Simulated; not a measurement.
# BeSe: reflectivity and absorption

BeSe (space group F4̄3m, No. 216), with a = 5.070 Å. The response was computed with PBE, for independent particles, on a mesh of 8 × 8 × 8 k-points, with Gaussian lines of 0.25 eV full width. The curves follow from the dielectric function.

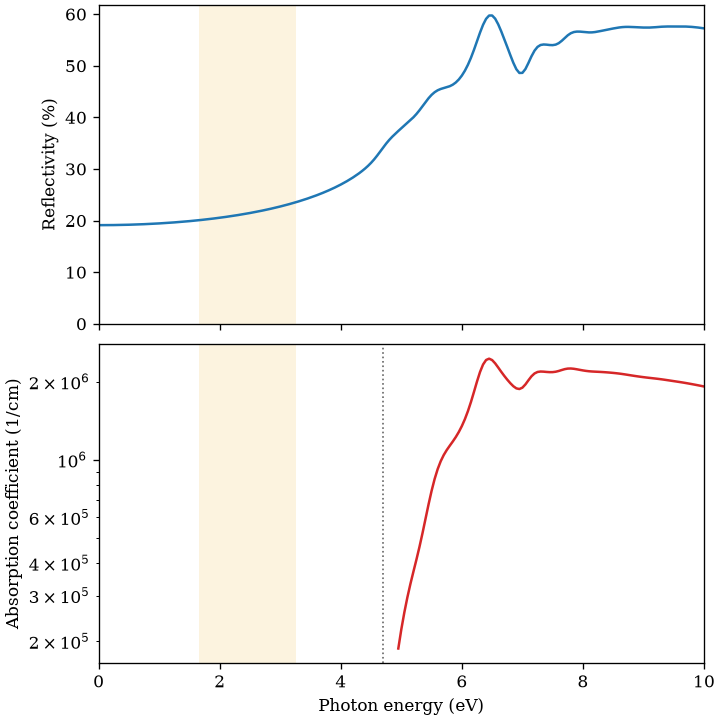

At normal incidence a surface in air reflects 20.6 % of light of 2.0 eV. The dotted line marks the smallest vertical gap on the mesh, 4.69 eV. The absorption curve is drawn from 4.9 eV on, since nearer the gap the width of the lines shapes it. At 6.0 eV the coefficient is 1.3 × 10⁶ per cm, so the intensity falls to 1/e within 7.41 nm. Visible light is shaded.

Weak waves in the curves can still stem from the k-mesh. The attraction between electron and hole is left out; it would move strength to lower energies. Local fields are left out too. The smallest gap of all, 2.54 eV on the mesh, is indirect; the weak absorption that sets in there needs phonons and is missing here. PBE as a rule gives too small gaps, so direct absorption probably starts at a higher energy in the real crystal.

The run (SCF and optical response, PBE, BeSe, 2 atoms, k-mesh 8×8×8, cutoff 420 eV, dense mesh 8×8×8) took 2.7 s on 4 threads of Arm Neoverse V2, shared host.
